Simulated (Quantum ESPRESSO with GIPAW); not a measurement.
# Parts of the ¹⁷O shielding in KPO₃

KPO₃, orthorhombic, space group Pnma (No. 62). GIPAW with PBEsol, as programmed for Quantum ESPRESSO, gave the shielding tensors, after the atoms had been relaxed in the given cell. The method adds up four parts: the currents of the core electrons, of the valence electrons as smooth waves, and two corrections for what these waves miss close to the nucleus, one diamagnetic and one paramagnetic.

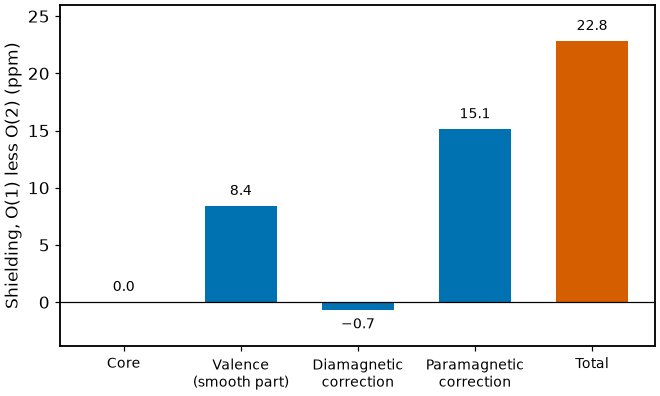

| site | neighbours | core | valence | diamagnetic corr. | paramagnetic corr. | shielding (ppm) |
| --- | --- | --- | --- | --- | --- | --- |
| O(2) | the bridge P–O–P (angle 134°) | 270.5 | 29.9 | 18.1 | −207.3 | 111.3 |
| O(1) | one P and three K at 1.50 to 2.92 Å | 270.5 | 38.3 | 17.5 | −192.2 | 134.1 |

O(1) is shielded by 22.8 ppm more than O(2). Most of this, 15.1 ppm, comes from the paramagnetic correction. The core part is that of the free atom and so the same on both. Paramagnetic currents need empty states that the field can mix in, so they answer to bonding far more than diamagnetic ones do.

Values given without a source come from calculations.

Measured cost of this study's runs, whether or not they are used above (PBEsol, KPO3, 20 atoms, k-mesh 4×3×2, cutoff 55 Ry), all on 4 MPI ranks of Arm Neoverse V2, shared host:

| program | run | wall time |
| --- | --- | --- |
| Quantum ESPRESSO's pw.x | SCF | 2.7 min |
| Quantum ESPRESSO's gipaw.x | NMR shieldings | 17 min |

Each time is that of one step. Some steps read the files of earlier runs, which need not all be listed here.

[This study's Quantum ESPRESSO runs used a patched development version (8.0dev).]
